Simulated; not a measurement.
# Phonon dispersion of Eu

Eu in the cubic space group Im3̄m, a = 4.385 Å. The plot shows phonons computed with PBE by density-functional perturbation theory on 4 × 4 × 4 wavevectors, at the computed lattice constants. The density of states beside it is slightly smoothed.

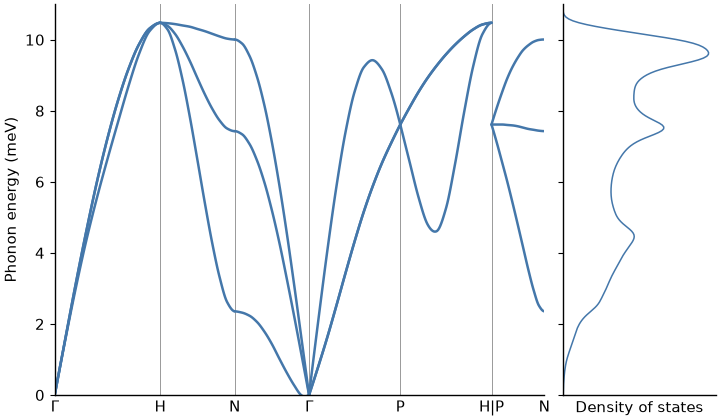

Half of the modes lie below 7.3 meV, and the density of states is highest near 9.7 meV. Next to Γ, towards H, the slopes of the three acoustic branches are 1.6, 1.7 and 1.7 km/s; these are the speeds of sound in that direction. Along Γ–P, for example, the two lowest branches coincide: they are the transverse acoustic pair, which reaches 7.6 meV at P. With these modes the heat capacity at 300 K is 99 % of the Dulong–Petit value.

The run is spin-polarised and ferromagnetic; other magnetic orders weren't compared here.

Run time: 7.9 min on 4 threads of Intel Xeon Platinum 8259CL at 2.50GHz (Skylake/Cascade Lake), shared host (DFPT phonons, PBE, spin-polarised, Eu, 1 atom, k-mesh 16×16×16, cutoff 420 eV, q-mesh 4×4×4).
